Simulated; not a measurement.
**Run report: Ga$_{14}$SiAs$_{16}$, geometry relaxation (part 1 of 3)**

Ga$_{14}$SiAs$_{16}$ (defect cell, 31 atoms in the cell), computed with DFT PBE, scalar-relativistic, plane waves, PAW, no spin polarisation.

The structure derives from an entry of the Crystallography Open Database.

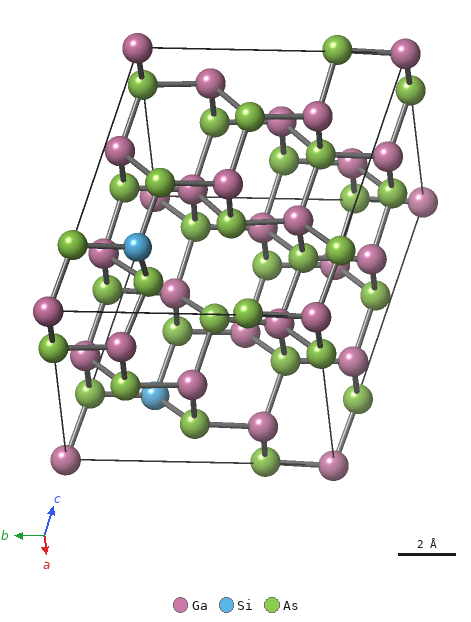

The starting structure (ball-and-stick view of the cell of the calculation, seen at an oblique angle). An atom can appear more than once, as a periodic image.

## Key numbers

```tsv
quantity	value
outcome	converged
electrons treated	426
free energy	−131303.9700 eV
Fermi energy	6.920 eV
gap on the k-point mesh	none (metallic)
final volume	758.61 Å³
largest force (length of the vector) at the end	0.022 eV/Å
hardware	8 threads of Intel Xeon @ 2.50GHz (Skylake/Cascade Lake), 189 GiB of memory available, shared host
wall time	2.8 min (CPU time 20 min)
peak memory	3.8 GiB
```

## Input
```yaml
crystal:
  lattice:
    - [-5.7453846526, -5.7453846526, 5.7453846526]
    - [5.7453846526, -5.7453846526, -5.7453846526]
    - [5.7453846526, 5.7453846526, 5.7453846526]
  atoms:
    - { symbol: Ga, position: [0.0064447244, 0.4986007588, 0.4954968793] }
    - { symbol: Ga, position: [0.5020444012, 0.257241726, 0.2503445729] }
    - { symbol: Ga, position: [0.2536974619, 0.2544870428, 0.5021565107] }
    - { symbol: Ga, position: [0.0004268035, 0.2498186364, 0.7552458184] }
    - { symbol: Ga, position: [0.7540548328, 0.5028052996, 0.7512918015] }
    - { symbol: Ga, position: [0.5011352803, 0.5028395518, 0.0123228797] }
    - { symbol: Si, position: [0.0059486726, 0.7538055384, 0.2503505873] }
    - { symbol: Ga, position: [0.7473305447, -0.0027015225, 0.2505577283] }
    - { symbol: Ga, position: [0.489035736, -0.0073109057, 0.4934281434] }
    - { symbol: Ga, position: [0.2533053186, 0.0019732104, 0.7496800054] }
    - { symbol: Ga, position: [0.0019386534, 0.0030828222, -0.0014773991] }
    - { symbol: Ga, position: [0.7616568958, 0.2534730851, 0.0053491582] }
    - { symbol: Ga, position: [0.7391765684, 0.7409739471, 0.4885399086] }
    - { symbol: Ga, position: [0.4958166949, 0.7452833419, 0.7458311042] }
    - { symbol: Ga, position: [0.2460752914, 0.7495708779, 0.007345053] }
    - { symbol: As, position: [0.2373687856, 0.7285124674, 0.2502991808] }
    - { symbol: As, position: [-0.0005408625, 0.7497924097, 0.4917069794] }
    - { symbol: As, position: [0.476459009, 0.4965559338, 0.2503942734] }
    - { symbol: As, position: [0.2517060947, 0.4978869777, 0.4847631316] }
    - { symbol: As, position: [0.002634475, 0.5005782356, 0.7486319491] }
    - { symbol: As, position: [0.7504623919, 0.7509709472, 0.7477860389] }
    - { symbol: As, position: [0.4958250283, 0.7477586661, 0.0009570755] }
    - { symbol: As, position: [0.000183127, -0.0042729815, 0.2502821505] }
    - { symbol: As, position: [0.751689764, 0.2497068767, 0.250443037] }
    - { symbol: As, position: [0.5017225658, 0.2504663063, 0.5005397376] }
    - { symbol: As, position: [0.2531706261, 0.2535730608, 0.753132079] }
    - { symbol: As, position: [0.0181301685, 0.264437586, 0.0167740326] }
    - { symbol: As, position: [0.7581643056, 0.5084400528, 0.0090892497] }
    - { symbol: As, position: [0.7452012623, -0.0026663927, 0.5000509121] }
    - { symbol: As, position: [0.5045504088, 0.0024691353, 0.7521906165] }
    - { symbol: As, position: [0.2515001457, 0.0002356224, 0.0002307935] }
  host:
    lattice:
      - [0.0, 2.8726923263, 2.8726923263]
      - [2.8726923263, 0.0, 2.8726923263]
      - [2.8726923263, 2.8726923263, 0.0]
    atoms:
      - { symbol: Ga, position: [0.0, 0.0, 0.0] }
      - { symbol: As, position: [0.25, 0.25, 0.25] }
basis:
  ecutwfc: 420
  xc_grid: 2
kpoints:
  mp_grid: { grid: [2, 2, 2], shift: [0.5, 0.5, 0.5] }
hamiltonian:
  xc: pbe
scf:
  occupations: { method: gaussian, width: 0.02 }
output:
  forces: true
  stress: false
  eigenvalues: true
  charged_corrections: { defect_position: [0.25, 0.5, 0.25] }
  write_density: true
  write_potential: true
  elf: true
  volumetric_format: npy
relax:
  adjacent_minimum: "off"
  f_tol: 0.025
  max_steps: 60
```

Command:
```bash
dft run input.yaml --threads 8 --pin off --max-ram 22528MiB --backend cpu --events-out ev --progress --plain --runs-dir out
```

## What the program printed
```
Engine: dft, x86_64-unknown-linux-gnu
Pseudopotentials: kind: paw
Pseudopotential: Ga, paw, valence charge 13, recommended cutoff 420 eV (normal), Ga.paw
Pseudopotential: Si, paw, valence charge 4, recommended cutoff 420 eV (normal), Si.paw
Pseudopotential: As, paw, valence charge 15, recommended cutoff 420 eV (normal), As.paw
Functional definition: PBE
  parameter kappa = 0.804
  parameter beta = 0.06672455060314922
  exchange = pbe_x(kappa = kappa, mu = beta*pi^2/3)
  correlation = pbe_c(beta = beta)
Crystal: 31 atoms, lattice volume = 758.608 Å³
Basis set: ecut = 420 eV, 14771 PW (Γ), exchange–correlation on 144×144×144 points (8 copies of the dense FFT grid, shifted against one another)
Bands: 256, of which v1, the nominal top of the filled ones, is band 213 counted from 1 (212 counted from 0)
Symmetry: 1 space group operations
Space group: P1 (ITA 1), of the structure as read, at distance tolerance 9.1e-5 Å
k-points: 4 of 8 (time reversal used)
Non-local potential: Ga, projectors of the file, l = 0: 2, l = 1: 2, l = 2: 3, l = 3: 1
Non-local potential: Si, projectors of the file, l = 0: 2, l = 1: 2, l = 2: 2
Non-local potential: As, projectors of the file, l = 0: 2, l = 1: 2, l = 2: 3, l = 3: 1
PAW form: soft (Blöchl's): semilocal exchange-correlation on the pseudo side does not see the compensation charge
PAW one-centre angular grid: Ga, 590 points (default); XC on 64 Gauss nodes
PAW one-centre angular grid: Si, 110 points (default); XC on 64 Gauss nodes
PAW one-centre angular grid: As, 590 points (default); XC on 64 Gauss nodes
Initial density: superposition of atomic densities (neutral atoms: chi_scale 0, normalization atom), corrected by the library's trained network
Initial wavefunctions: pseudopotential atomic-orbital guess
Functional: x = pbe(κ = 0.804, μ = 0.2195149727645171), c = pbe(β = 0.06672455060314922)
SCF iter   1: F=—  HF=-131304.065256 eV  |F-HF|=—  |Δ(HF+E_count)|=         —  Δρ=4.24e-3  dr2=4.86e-1  ethr=1.77e-3  ⟨swp⟩=6.0  Hψ=3734  notcnv=0
preconditioner: auto → LDOS  [metal: Δε(μ)=0.003 eV  Ē_g=13.781 eV  σ=0.020 eV  W_gap=0.07  n_scr=200 (ndim 8)  ℏωp=22.0 eV  f_vac=0.090  D(μ)=28.11/eV (n_scr^D=224)  β→1.0]
SCF iter   2: F=—  HF=-131304.003088 eV  |F-HF|=—  |Δ(HF+E_count)|=   6.22e-2  Δρ=3.07e-3  dr2=2.51e-1  ethr=1.14e-4  ⟨swp⟩=2.0  Hψ=1207  notcnv=0  defer=144
SCF iter   3: F=—  HF=-131303.999164 eV  |F-HF|=—  |Δ(HF+E_count)|=   3.92e-3  Δρ=2.84e-3  dr2=1.70e-1  ethr=5.88e-5  ⟨swp⟩=2.2  Hψ=1441  notcnv=0  defer=144
SCF iter   4: F=—  HF=-131303.975940 eV  |F-HF|=—  |Δ(HF+E_count)|=   2.32e-2  Δρ=1.95e-3  dr2=9.79e-2  ethr=3.99e-5  ⟨swp⟩=2.0  Hψ=1440  notcnv=0  defer=144
SCF iter   5: F=—  HF=-131303.962577 eV  |F-HF|=—  |Δ(HF+E_count)|=   1.34e-2  Δρ=1.10e-3  dr2=3.01e-2  ethr=2.30e-5  ⟨swp⟩=2.0  Hψ=1439  notcnv=0  defer=144
SCF iter   6: F=—  HF=-131303.959087 eV  |F-HF|=—  |Δ(HF+E_count)|=   3.49e-3  Δρ=5.80e-4  dr2=7.55e-3  ethr=7.07e-6  ⟨swp⟩=2.0  Hψ=1387  notcnv=0  defer=144
SCF iter   7: F=—  HF=-131303.957960 eV  |F-HF|=—  |Δ(HF+E_count)|=   1.13e-3  Δρ=3.09e-4  dr2=2.80e-3  ethr=1.77e-6  ⟨swp⟩=2.0  Hψ=1486  notcnv=0  defer=144
SCF iter   8: F=—  HF=-131303.957544 eV  |F-HF|=—  |Δ(HF+E_count)|=   4.16e-4  Δρ=1.64e-4  dr2=5.05e-4  ethr=6.56e-7  ⟨swp⟩=2.0  Hψ=1710  notcnv=0  defer=144
SCF iter   9: F=—  HF=-131303.957481 eV  |F-HF|=—  |Δ(HF+E_count)|=   6.26e-5  Δρ=1.02e-4  dr2=2.08e-4  ethr=1.18e-7  ⟨swp⟩=2.0  Hψ=1414  notcnv=0  defer=144
SCF iter  10: F=—  HF=-131303.957462 eV  |F-HF|=—  |Δ(HF+E_count)|=   1.92e-5  Δρ=6.67e-5  dr2=1.02e-4  ethr=4.89e-8  ⟨swp⟩=2.0  Hψ=1413  notcnv=0  defer=144
SCF iter  11: F=—  HF=-131303.957458 eV  |F-HF|=—  |Δ(HF+E_count)|=   4.36e-6  Δρ=4.51e-5  dr2=5.58e-5  ethr=2.39e-8  ⟨swp⟩=2.0  Hψ=1337  notcnv=0  defer=144
SCF iter  12: F=—  HF=-131303.957453 eV  |F-HF|=—  |Δ(HF+E_count)|=   4.22e-6  Δρ=3.35e-5  dr2=3.12e-5  ethr=1.31e-8  ⟨swp⟩=2.0  Hψ=961  notcnv=0  defer=144
SCF iter  13: F=-131303.957437 eV  HF=-131303.957451 eV  |F-HF|=1.40e-5  |Δ(HF+E_count)|=   2.03e-6  Δρ=2.61e-5  dr2=1.56e-5  ethr=3.67e-9  ⟨swp⟩=11.5  Hψ=8786  notcnv=0
SCF 1 converged in 13 iterations: F = -131303.957437 eV  dr2 = 1.56e-5
  greatest PAW one-centre occupation: 0.999 electrons in one spin orbital (limit 2), on the As atom at site 26 (counted from 0), in its partial waves of l = 2
relax step   1: F+E_penalty+E_count = -131303.95743742 eV  Δ(F+E_penalty+E_count) = +0.000e0 eV  max|allowed force component| = 1.493e-1 eV/Å  Δτ_max = 0.0000 Å  (13 SCF iters, dr2 threshold 1.56e-5 eV, accepted)
Initial density: handed on by an earlier stage of this run
Initial wavefunctions: those handed on with the density
iter 1 solved again at ethr=3.46e-6 eV; its pass at ethr=3.10e-3 eV (dr2=1.47e-2 eV) is discarded
SCF iter   1: F=—  HF=-131303.969592 eV  |F-HF|=—  |Δ(HF+E_count)|=         —  Δρ=1.64e-3  dr2=1.52e-2  ethr=3.46e-6  ⟨swp⟩=2.0  Hψ=2567  notcnv=0  defer=144
preconditioner: auto → LDOS  [insulator: Δε(μ)=0.065 eV  Ē_g=13.768 eV  σ=0.020 eV  W_gap=0.50  n_scr=200 (ndim 8)  ℏωp=22.0 eV  f_vac=0.081  D(μ)=36.60/eV (n_scr^D=320)  ε∞_Penn≈3.6  β→1.0]
SCF iter   2: F=—  HF=-131303.968622 eV  |F-HF|=—  |Δ(HF+E_count)|=   9.70e-4  Δρ=5.06e-4  dr2=5.54e-3  ethr=3.46e-6  ⟨swp⟩=2.0  Hψ=1480  notcnv=0  defer=144
SCF iter   3: F=—  HF=-131303.968087 eV  |F-HF|=—  |Δ(HF+E_count)|=   5.35e-4  Δρ=2.97e-4  dr2=2.45e-3  ethr=1.30e-6  ⟨swp⟩=2.0  Hψ=1448  notcnv=0  defer=144
SCF iter   4: F=—  HF=-131303.967955 eV  |F-HF|=—  |Δ(HF+E_count)|=   1.32e-4  Δρ=2.31e-4  dr2=1.48e-3  ethr=5.75e-7  ⟨swp⟩=2.0  Hψ=1063  notcnv=0  defer=144
SCF iter   5: F=—  HF=-131303.967838 eV  |F-HF|=—  |Δ(HF+E_count)|=   1.17e-4  Δρ=1.30e-4  dr2=4.29e-4  ethr=3.47e-7  ⟨swp⟩=2.0  Hψ=1221  notcnv=0  defer=144
SCF iter   6: F=—  HF=-131303.967466 eV  |F-HF|=—  |Δ(HF+E_count)|=   3.72e-4  Δρ=7.52e-5  dr2=1.35e-4  ethr=1.01e-7  ⟨swp⟩=2.0  Hψ=1413  notcnv=0  defer=144
SCF iter   7: F=—  HF=-131303.967453 eV  |F-HF|=—  |Δ(HF+E_count)|=   1.30e-5  Δρ=4.72e-5  dr2=5.56e-5  ethr=3.16e-8  ⟨swp⟩=2.0  Hψ=1290  notcnv=0  defer=144
SCF iter   8: F=—  HF=-131303.967446 eV  |F-HF|=—  |Δ(HF+E_count)|=   6.58e-6  Δρ=2.96e-5  dr2=2.06e-5  ethr=1.30e-8  ⟨swp⟩=2.0  Hψ=1007  notcnv=0  defer=144
SCF iter   9: F=—  HF=-131303.967444 eV  |F-HF|=—  |Δ(HF+E_count)|=   2.54e-6  Δρ=1.53e-5  dr2=4.72e-6  ethr=4.83e-9  ⟨swp⟩=2.0  Hψ=1051  notcnv=0  defer=144
SCF iter  10: F=—  HF=-131303.967443 eV  |F-HF|=—  |Δ(HF+E_count)|=   3.70e-7  Δρ=8.78e-6  dr2=1.49e-6  ethr=1.11e-9  ⟨swp⟩=2.0  Hψ=1674  notcnv=0  defer=144
SCF iter  11: F=-131303.967443 eV  HF=-131303.967443 eV  |F-HF|=5.05e-7  |Δ(HF+E_count)|=   1.60e-7  Δρ=5.61e-6  dr2=6.02e-7  ethr=3.27e-10  ⟨swp⟩=14.5  Hψ=8543  notcnv=0
SCF 2 converged in 11 iterations: F = -131303.967443 eV  dr2 = 6.02e-7
relax step   2: F+E_penalty+E_count = -131303.96744269 eV  Δ(F+E_penalty+E_count) = -1.001e-2 eV  max|allowed force component| = 3.129e-2 eV/Å  Δτ_max = 0.0492 Å  (11 SCF iters, dr2 threshold 1.39e-6 eV, accepted)
SCF iter   1: F=—  HF=-131303.970121 eV  |F-HF|=—  |Δ(HF+E_count)|=         —  Δρ=7.82e-4  dr2=6.93e-3  ethr=5.17e-6  ⟨swp⟩=3.0  Hψ=1515  notcnv=0  defer=144
preconditioner: auto → LDOS  [metal: Δε(μ)=0.016 eV  Ē_g=13.768 eV  σ=0.020 eV  W_gap=0.41  n_scr=200 (ndim 8)  ℏωp=22.0 eV  f_vac=0.081  D(μ)=33.23/eV (n_scr^D=320)  β→1.0]
SCF iter   2: F=—  HF=-131303.969732 eV  |F-HF|=—  |Δ(HF+E_count)|=   3.89e-4  Δρ=3.17e-4  dr2=2.56e-3  ethr=1.63e-6  ⟨swp⟩=1.0  Hψ=1180  notcnv=0  defer=144
SCF iter   3: F=—  HF=-131303.969575 eV  |F-HF|=—  |Δ(HF+E_count)|=   1.57e-4  Δρ=2.24e-4  dr2=1.31e-3  ethr=6.00e-7  ⟨swp⟩=2.0  Hψ=1089  notcnv=0  defer=144
SCF iter   4: F=—  HF=-131303.969479 eV  |F-HF|=—  |Δ(HF+E_count)|=   9.61e-5  Δρ=1.40e-4  dr2=5.03e-4  ethr=3.06e-7  ⟨swp⟩=2.0  Hψ=1374  notcnv=0  defer=144
SCF iter   5: F=—  HF=-131303.969431 eV  |F-HF|=—  |Δ(HF+E_count)|=   4.83e-5  Δρ=8.33e-5  dr2=1.42e-4  ethr=1.18e-7  ⟨swp⟩=2.0  Hψ=1412  notcnv=0  defer=144
SCF iter   6: F=—  HF=-131303.969419 eV  |F-HF|=—  |Δ(HF+E_count)|=   1.18e-5  Δρ=5.60e-5  dr2=7.80e-5  ethr=3.32e-8  ⟨swp⟩=2.0  Hψ=1223  notcnv=0  defer=144
SCF iter   7: F=—  HF=-131303.969092 eV  |F-HF|=—  |Δ(HF+E_count)|=   3.26e-4  Δρ=3.79e-5  dr2=3.53e-5  ethr=1.83e-8  ⟨swp⟩=2.0  Hψ=1414  notcnv=0  defer=144
SCF iter   8: F=—  HF=-131303.969088 eV  |F-HF|=—  |Δ(HF+E_count)|=   4.94e-6  Δρ=2.35e-5  dr2=1.38e-5  ethr=8.28e-9  ⟨swp⟩=2.0  Hψ=1321  notcnv=0  defer=144
SCF iter   9: F=—  HF=-131303.969086 eV  |F-HF|=—  |Δ(HF+E_count)|=   1.08e-6  Δρ=1.50e-5  dr2=6.30e-6  ethr=3.25e-9  ⟨swp⟩=2.0  Hψ=1006  notcnv=0  defer=144
SCF iter  10: F=—  HF=-131303.969086 eV  |F-HF|=—  |Δ(HF+E_count)|=   5.19e-7  Δρ=1.06e-5  dr2=2.91e-6  ethr=1.48e-9  ⟨swp⟩=2.0  Hψ=1364  notcnv=0  defer=144
SCF iter  11: F=—  HF=-131303.969086 eV  |F-HF|=—  |Δ(HF+E_count)|=   2.54e-7  Δρ=8.38e-6  dr2=1.81e-6  ethr=6.83e-10  ⟨swp⟩=2.0  Hψ=1410  notcnv=0  defer=144
SCF iter  12: F=—  HF=-131303.969085 eV  |F-HF|=—  |Δ(HF+E_count)|=   2.79e-7  Δρ=5.13e-6  dr2=7.10e-7  ethr=4.24e-10  ⟨swp⟩=2.0  Hψ=1407  notcnv=0  defer=144
SCF iter  13: F=—  HF=-131303.969085 eV  |F-HF|=—  |Δ(HF+E_count)|=   5.00e-8  Δρ=3.43e-6  dr2=2.70e-7  ethr=1.67e-10  ⟨swp⟩=2.0  Hψ=1286  notcnv=0  defer=144
SCF iter  14: F=—  HF=-131303.969085 eV  |F-HF|=—  |Δ(HF+E_count)|=   1.51e-8  Δρ=2.28e-6  dr2=1.18e-7  ethr=6.35e-11  ⟨swp⟩=2.0  Hψ=1414  notcnv=0  defer=144
SCF iter  15: F=-131303.969085 eV  HF=-131303.969085 eV  |F-HF|=5.11e-8  |Δ(HF+E_count)|=   1.04e-8  Δρ=1.59e-6  dr2=5.77e-8  ethr=2.35e-11  ⟨swp⟩=11.5  Hψ=6271  notcnv=0
SCF 3 converged in 15 iterations: F = -131303.969085 eV  dr2 = 5.77e-8
relax step   3: F+E_penalty+E_count = -131303.96908529 eV  Δ(F+E_penalty+E_count) = -1.643e-3 eV  max|allowed force component| = 2.610e-2 eV/Å  Δτ_max = 0.0097 Å  (15 SCF iters, accepted)
SCF iter   1: F=—  HF=-131303.971270 eV  |F-HF|=—  |Δ(HF+E_count)|=         —  Δρ=8.17e-4  dr2=8.53e-3  ethr=1.44e-5  ⟨swp⟩=3.0  Hψ=1508  notcnv=0  defer=144
preconditioner: auto → LDOS  [insulator: Δε(μ)=0.028 eV  Ē_g=13.769 eV  σ=0.020 eV  W_gap=0.66  n_scr=200 (ndim 8)  ℏωp=22.0 eV  f_vac=0.081  D(μ)=23.97/eV (n_scr^D=176)  ε∞_Penn≈3.6  β→1.0]
SCF iter   2: F=—  HF=-131303.970643 eV  |F-HF|=—  |Δ(HF+E_count)|=   6.27e-4  Δρ=3.10e-4  dr2=2.09e-3  ethr=2.00e-6  ⟨swp⟩=1.2  Hψ=1181  notcnv=0  defer=144
SCF iter   3: F=—  HF=-131303.970489 eV  |F-HF|=—  |Δ(HF+E_count)|=   1.54e-4  Δρ=2.14e-4  dr2=1.14e-3  ethr=4.90e-7  ⟨swp⟩=2.0  Hψ=1107  notcnv=0  defer=144
SCF iter   4: F=—  HF=-131303.970378 eV  |F-HF|=—  |Δ(HF+E_count)|=   1.10e-4  Δρ=1.17e-4  dr2=3.26e-4  ethr=2.69e-7  ⟨swp⟩=2.0  Hψ=1068  notcnv=0  defer=144
SCF iter   5: F=—  HF=-131303.970354 eV  |F-HF|=—  |Δ(HF+E_count)|=   2.49e-5  Δρ=7.37e-5  dr2=1.10e-4  ethr=7.64e-8  ⟨swp⟩=2.0  Hψ=1412  notcnv=0  defer=144
SCF iter   6: F=—  HF=-131303.970340 eV  |F-HF|=—  |Δ(HF+E_count)|=   1.34e-5  Δρ=4.89e-5  dr2=5.68e-5  ethr=2.58e-8  ⟨swp⟩=2.0  Hψ=1410  notcnv=0  defer=144
SCF iter   7: F=—  HF=-131303.970008 eV  |F-HF|=—  |Δ(HF+E_count)|=   3.32e-4  Δρ=3.23e-5  dr2=2.57e-5  ethr=1.33e-8  ⟨swp⟩=2.0  Hψ=1414  notcnv=0  defer=144
SCF iter   8: F=—  HF=-131303.970005 eV  |F-HF|=—  |Δ(HF+E_count)|=   3.08e-6  Δρ=2.11e-5  dr2=1.23e-5  ethr=6.03e-9  ⟨swp⟩=2.0  Hψ=1317  notcnv=0  defer=144
SCF iter   9: F=—  HF=-131303.970004 eV  |F-HF|=—  |Δ(HF+E_count)|=   1.07e-6  Δρ=1.37e-5  dr2=5.70e-6  ethr=2.89e-9  ⟨swp⟩=2.0  Hψ=940  notcnv=0  defer=144
SCF iter  10: F=—  HF=-131303.970003 eV  |F-HF|=—  |Δ(HF+E_count)|=   7.01e-7  Δρ=8.59e-6  dr2=1.83e-6  ethr=1.34e-9  ⟨swp⟩=2.0  Hψ=1364  notcnv=0  defer=144
SCF iter  11: F=—  HF=-131303.970003 eV  |F-HF|=—  |Δ(HF+E_count)|=   1.93e-7  Δρ=6.32e-6  dr2=8.57e-7  ethr=4.30e-10  ⟨swp⟩=2.0  Hψ=1413  notcnv=0  defer=144
SCF iter  12: F=—  HF=-131303.970003 eV  |F-HF|=—  |Δ(HF+E_count)|=   1.09e-7  Δρ=3.81e-6  dr2=3.29e-7  ethr=2.01e-10  ⟨swp⟩=2.0  Hψ=1413  notcnv=0  defer=144
SCF iter  13: F=—  HF=-131303.970003 eV  |F-HF|=—  |Δ(HF+E_count)|=   2.69e-8  Δρ=2.33e-6  dr2=1.27e-7  ethr=7.73e-11  ⟨swp⟩=2.0  Hψ=1384  notcnv=0  defer=144
SCF iter  14: F=-131303.970003 eV  HF=-131303.970003 eV  |F-HF|=3.42e-8  |Δ(HF+E_count)|=   1.14e-8  Δρ=1.32e-6  dr2=3.95e-8  ethr=2.35e-11  ⟨swp⟩=11.5  Hψ=6123  notcnv=0
SCF 4 converged in 14 iterations: F = -131303.970003 eV  dr2 = 3.95e-8
  greatest PAW one-centre occupation: 0.999 electrons in one spin orbital (limit 2), on the As atom at site 18 (counted from 0), in its partial waves of l = 2
relax step   4: F+E_penalty+E_count = -131303.97000291 eV  Δ(F+E_penalty+E_count) = -9.176e-4 eV  max|allowed force component| = 2.165e-2 eV/Å  Δτ_max = 0.0116 Å  (14 SCF iters, accepted)
```

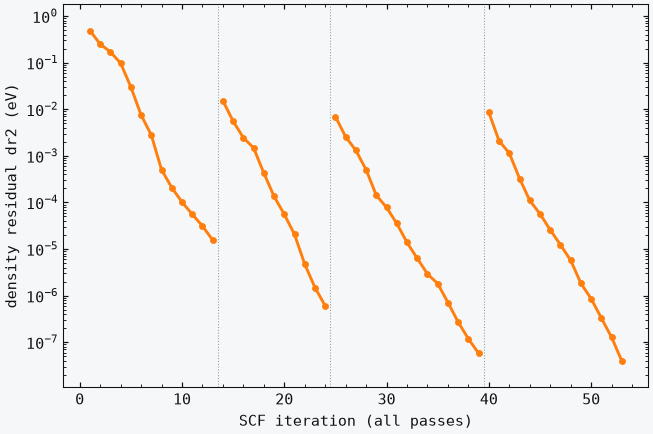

Convergence of the self-consistent field: density residual dr2 against the SCF iteration. The dotted lines part the SCF passes of the relaxation: geometry steps, rejected trials and re-solves on a re-selected basis. The passes take 13, 11, 15 and 14 iterations.

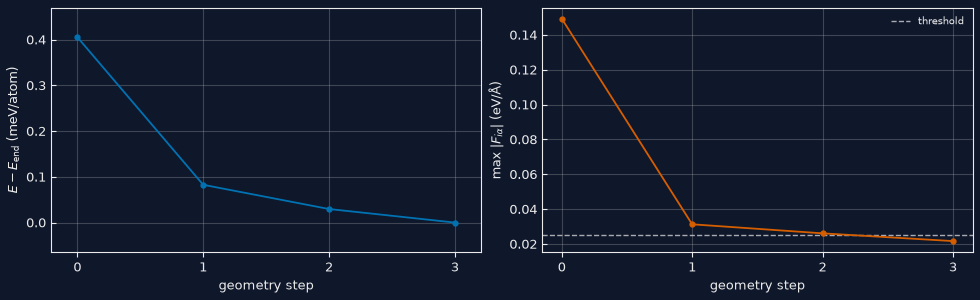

Progress of the relaxation, step by step (the first geometry is step 0 here and step 1 in the log).
